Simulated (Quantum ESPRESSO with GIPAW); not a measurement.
# 17O lines in one cell of Mg5Zn3O8: counting Mg neighbours

One ordered cell of 16 atoms, built on the structure of ZnO, with part of the sites taken by another element. Each O has 4 neighbours, n of them Mg and the rest Zn. The table gives each site's shielding less the mean over all O atoms of the cell; the macroscopic shape term cancels in that difference. The pure end compounds are not shown. GIPAW with PBEsol and plane-wave PAW files from pslibrary 1.0.0 recipes (Zn dn, O n, Mg spnl), cutoffs 65 and 390 Ry, a 4×4×5 mesh in every shielding run (Quantum ESPRESSO with GIPAW, a patched development version), without spin-orbit coupling. Atoms and cell are relaxed in pw.x beforehand, with a coarser mesh. The cell was built from an entry of the Crystallography Open Database, taken as a prototype, and need not be a stable phase.

The cell as used in the shielding run:

```xyz
16
Lattice="6.5292 0.0000 0.0000 -3.2646 5.6544 0.0000 0.0000 0.0000 5.1017" Properties=species:S:1:pos:R:3 pbc="T T T"
Zn    1.6403    0.9378   -0.0137
Zn    0.0000    3.7789   -0.0137
Zn    4.8888    0.9378   -0.0137
O     0.0000    1.8848    4.4972
O    -1.6392    4.7080    4.5011
O     3.2646    1.8928    4.5011
O     1.6392    4.7080    4.5011
O     1.6331    0.9419    1.9655
O     0.0000    3.7705    1.9655
O     4.8960    0.9419    1.9655
O     3.2646    3.7696    1.9690
Mg    3.2646    3.7696   -0.0061
Mg    0.0000    1.8848    2.5063
Mg   -1.6281    4.7144    2.5167
Mg    3.2646    1.8800    2.5167
Mg    1.6281    4.7144    2.5167
```

```csv
atom,like atoms,mean bond (Å),n,"σ_iso − mean, O (ppm)"
4,1,1.986,1,10.6
5,3,1.975,2,6.7
8,3,1.966,3,?
11,1,1.969,4,-12.8
```

**Task.** Fit σ_iso − mean, O against x, the number n of Mg neighbours; judge whether a straight line is enough, and predict the withheld row (x = 3).

1. The 3 known rows give Σx = 7, Σy = 4.5, Σx² = 21 and Σxy = -27.2.

2. Slope b = (nΣxy − ΣxΣy)/(nΣx² − (Σx)²) = -8.0786 and intercept a = (Σy − bΣx)/n = 20.35 ppm.

3. Residuals y − a − bx, in the order of the table: -1.7, +2.5, -0.8 ppm; r.m.s. 1.8 ppm, R² = 0.969. The line accounts for 97 % of the variance, but single rows lie well off it, so it is a rough guide only.

4. At x = 3, inside the fitted range, the line gives -3.9 ppm.

5. The run gives -5.9 ppm. The line misses by +2.0 ppm; that is within twice the r.m.s. of the fit.

On the line each Mg in place of Zn lowers the shielding by 8.1 ppm within this cell. As a check without any fit, the differences weighted by the numbers of like atoms sum to zero, which fixes the withheld value up to rounding.

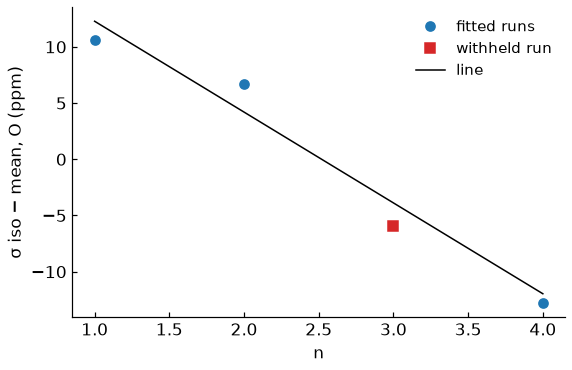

σ_iso − mean, O against n.

Measured cost of this study's runs, whether or not they are used above (PBEsol, Mg5Zn3O8, 16 atoms, cutoff 65 Ry), all on 16 MPI ranks of Arm Neoverse N1, shared host:

| program | run | k-mesh | wall time |
| --- | --- | --- | --- |
| Quantum ESPRESSO's pw.x | cell relaxation | 2×2×3 | 4 min |
| Quantum ESPRESSO's pw.x | SCF | 4×4×5 | 2.9 min |
| Quantum ESPRESSO's gipaw.x | NMR shieldings | 4×4×5 | 28 min |

Each time is that of one step. Some steps read the files of earlier runs, which need not all be listed here.

[Logs are printed without paths, hosts, clocks, repeated set-up lines and the standing remarks that a program may print on its own settings, such as how far it seeks lower states.]

[Hosts, paths, dates, database ids (printed as entryN), source tags and the programs' standing remarks are cut or masked in the printed files.]

[This study's Quantum ESPRESSO runs used a patched development version (8.0dev).]
